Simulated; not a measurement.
# Run report: Al, single-point calculation

System: Al (C2/m, 2 atoms in the cell).
Method: DFT PBE, scalar-relativistic, plane waves, PAW, no spin polarisation.

The structure derives from a Materials Project entry. It belongs to a series of runs on one base structure; here: band edges of the strained film's bulk. Figures and captions count atoms from 1; the log counts them from 0 in places.

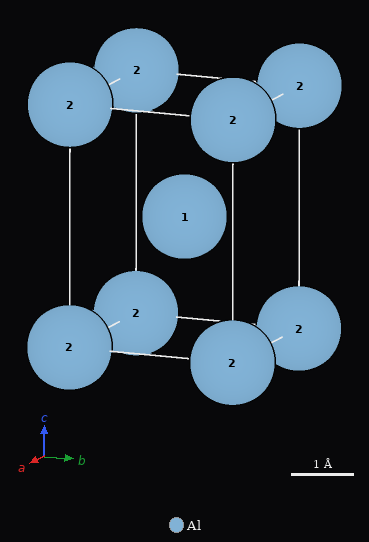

*The input geometry (spheres-only view of the reduced cell, seen slightly off an axis; atoms are numbered from 1 in the order of the input).*

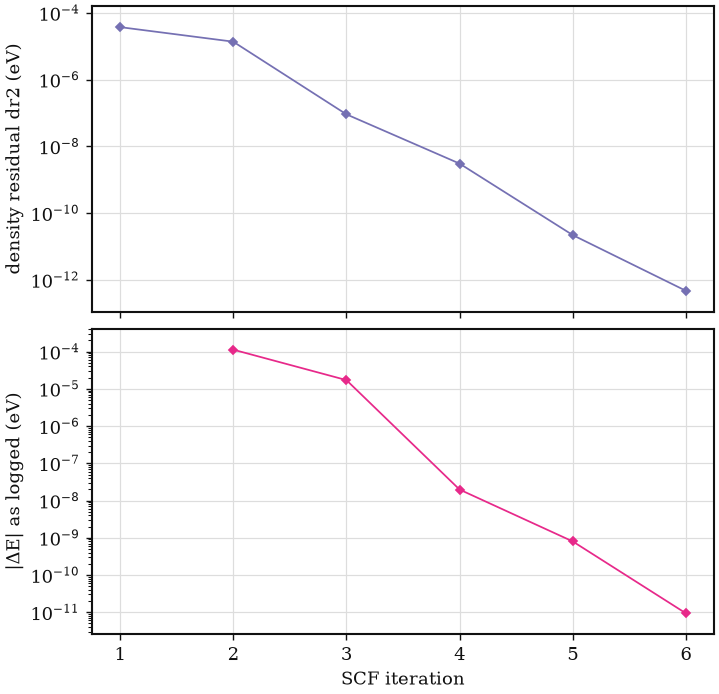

*Convergence of the self-consistent field: density residual dr2 and size of the energy change against the SCF iteration.*

The residual falls at every step.

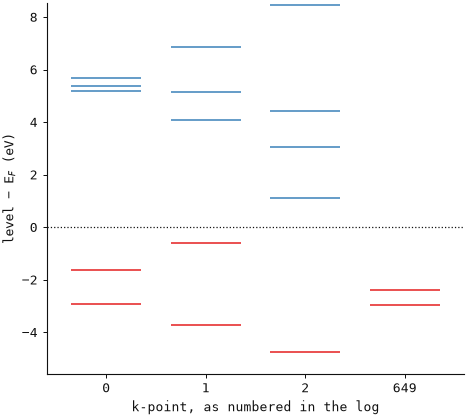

*Kohn–Sham levels near the Fermi level (dotted) at the few k-points that the log prints; levels within 0.02 eV of each other stand side by side.*

The system is metallic on the full mesh.

The input that produced these results follows, with the program's output.

Input:
```yaml
crystal:
  lattice:
    - [4.0528865322, 1.6e-09, 0.0255585613]
    - [2.3e-09, 5.7317610703, -7.144e-07]
    - [-2.0174625096, 1.4329400893, 1.420418742]
  atoms:
    - { symbol: Al, position: [0.0, 0.5, 0.0] }
    - { symbol: Al, position: [0.0, 0.0, 0.0] }
basis:
  ecutwfc: 420
kpoints:
  mp_grid: { grid: [9, 6, 24] }
hamiltonian:
  xc: pbe
scf:
  occupations: { method: gaussian, width: 0.1 }
output:
  forces: true
  stress: true
  eigenvalues: true
```

Launch command:
```bash
dft run input.yaml --threads 4 --pin off --max-ram 8192MiB --backend cpu --events-out ev --progress --plain --runs-dir out
```

Output:
```
Engine: dft, aarch64-unknown-linux-gnu
Pseudopotentials: kind: paw
Pseudopotential: Al, paw, valence charge 3, recommended cutoff 420 eV (normal), Al.paw
Functional definition: PBE
  parameter kappa = 0.804
  parameter beta = 0.06672455060314922
  exchange = pbe_x(kappa = kappa, mu = beta*pi^2/3)
  correlation = pbe_c(beta = beta)
Crystal: 2 atoms, lattice volume = 33.292 Å³
Basis set: ecut = 420 eV, 663 PW (Γ), exchange–correlation on 60×80×40 points (8 copies of the dense FFT grid, shifted against one another)
Bands: 7, of which v1, the nominal top of the filled ones, is band 3 counted from 1 (2 counted from 0)
Symmetry: 4 space group operations
Space group: C2/m (ITA 12), of the structure as read, at distance tolerance 3.2e-5 Å
k-points: 650 of 1296
Non-local potential: Al, projectors of the file, l = 0: 2, l = 1: 2, l = 2: 1
PAW form: soft (Blöchl's): semilocal exchange-correlation on the pseudo side does not see the compensation charge
PAW one-centre angular grid: Al, 110 points (default); XC on 64 Gauss nodes
Initial density: superposition of atomic densities (neutral atoms: chi_scale 0, normalization atom), corrected by the library's trained network
Initial wavefunctions: pseudopotential atomic-orbital guess
Functional: x = pbe(κ = 0.804, μ = 0.2195149727645171), c = pbe(β = 0.06672455060314922)
SCF iter   1: F=—  HF=-1075.004379 eV  |F-HF|=—  |Δ(HF+E_count)|=         —  Δρ=4.96e-4  dr2=3.74e-5  ethr=1.77e-3  ⟨swp⟩=5.0  Hψ=36136  notcnv=0
preconditioner: auto → none  [metal: Δε(μ)=0.012 eV  Ē_g=8.937 eV  σ=0.100 eV  W_gap=0.07  n_scr=2 (ndim 8)  ℏωp=15.8 eV  f_vac=0.000  D(μ)=1.02/eV (n_scr^D=6)  sad-step TF]
SCF iter   2: F=—  HF=-1075.004492 eV  |F-HF|=—  |Δ(HF+E_count)|=   1.13e-4  Δρ=2.85e-4  dr2=1.37e-5  ethr=6.24e-7  ⟨swp⟩=1.8  Hψ=10586  notcnv=0
iter 3 did not close the SCF: its close was put off for the readings that it lacked (scf_convergence_deferred on its scf_iter line)
SCF iter   3: F=-1075.004509 eV  HF=-1075.004509 eV  |F-HF|=2.68e-8  |Δ(HF+E_count)|=   1.72e-5  Δρ=1.78e-5  dr2=9.11e-8  ethr=2.28e-7  ⟨swp⟩=2.0  Hψ=6060  notcnv=0
iter 4 did not close the SCF: its close was put off for the readings that it lacked (scf_convergence_deferred on its scf_iter line)
SCF iter   4: F=-1075.004509 eV  HF=-1075.004509 eV  |F-HF|=5.47e-10  |Δ(HF+E_count)|=   1.97e-8  Δρ=3.77e-6  dr2=3.04e-9  ethr=1.52e-9  ⟨swp⟩=2.0  Hψ=6408  notcnv=0
iter 5 did not close the SCF: its close was put off for the readings that it lacked (scf_convergence_deferred on its scf_iter line)
SCF iter   5: F=-1075.004509 eV  HF=-1075.004509 eV  |F-HF|=7.50e-12  |Δ(HF+E_count)|=  7.96e-10  Δρ=3.19e-7  dr2=2.19e-11  ethr=5.07e-11  ⟨swp⟩=2.1  Hψ=6415  notcnv=0
SCF iter   6: F=-1075.004509 eV  HF=-1075.004509 eV  |F-HF|=6.82e-13  |Δ(HF+E_count)|=  9.32e-12  Δρ=3.68e-8  dr2=4.68e-13  ethr=1.00e-12  ⟨swp⟩=1.4  Hψ=12546  notcnv=0
SCF 1 converged in 6 iterations: F = -1075.004509 eV  dr2 = 4.68e-13
  greatest PAW one-centre occupation: 0.447 electrons in one spin orbital (limit 2), on the Al atom at site 1 (counted from 0), in its partial waves of l = 0
SCF converged after 6 iterations
Free energy (F): -1075.004509 eV
Harris-Foulkes:  -1075.004509 eV  (|F-HF|=6.82e-13)
Internal energy: -1074.999409 eV  (E = F + TS)
E sigma→0 (E₀):  -1075.001959 eV
Entropy (-TS):   -0.005100 eV (-2.550 meV/atom)
Fermi energy:    7.873119 eV
--- Per-component energies (eV) ---
  E_band       = 20.737374
  E_kinetic    = 45.262660
  E_local      = 19.502350  (includes V_loc(G=0)·N_el)
  E_nonlocal   = 20.618480
  E_hartree    = 0.205793
  E_xc         = -79.348752
  E_vxc        = -57.762700  (∫ρ·V_xc dr)
  E_paw        = -934.643658  (= ΣΔE_a)
  E_vpaw       = -7.294999  (= ΣTr[D̂ρ^β])
  E_aug_tail   = -0.000004  (compensation charges beyond the density's cutoff)
  E_ewald      = -146.596277
  E_smearing   = -0.005100  (= −TS)
  E_closure    = 0.000000  (closes the sum)
  Σ components = -1075.004509   (vs F -1075.004509, Δ=0.00e0)
--- Forces (eV/Å), atoms counted from 1 ---
  atom   1  Al     0.00000000     0.00000000     0.00000000
  atom   2  Al     0.00000000     0.00000000     0.00000000
  max |Σ_I F_I| component: 2.47e-32 eV/Å
--- Stress (GPa, compression-positive) ---
       -1.596979       0.000000      -0.004190
        0.000000      -0.112887       0.000008
       -0.004190       0.000008      -0.052695
  P = ⅓ Tr σ = -0.5875 GPa (-5.875 kbar)
--- Band table (eV; the first three rows and the last of 650) ---
  k-point 0: bands = ["-3.2137", "4.9550", "6.2494", "13.0704", "13.2527", "13.5707", "16.8299"]
  k-point 1: bands = ["-3.0887", "4.1451", "7.2850", "11.9524", "13.0359", "14.7476", "17.4200"]
  k-point 2: bands = ["-2.7143", "3.1266", "8.9747", "10.9246", "12.3104", "16.3444", "16.4562"]
  k-point 649: bands = ["1.6728", "2.0868", "4.9260", "5.4874", "16.9954", "17.4585", "17.8911"]
```

Key numbers:

| quantity | value |
| --- | --- |
| outcome | converged |
| space group (tolerance 0.01 Å) | C2/m (12) |
| electrons treated | 6 |
| free energy | −1075.0045 eV |
| Fermi energy | 7.873 eV |
| gap on the k-point mesh | none (metallic) |
| pressure | −0.59 GPa |
| largest force (length of the vector) | under 0.001 eV/Å |
| hardware | 4 threads of Arm Neoverse V2, 24 GiB of memory available, shared host |
| wall time | 2.2 s (CPU time 8.3 s) |
| peak memory | 0.46 GiB |
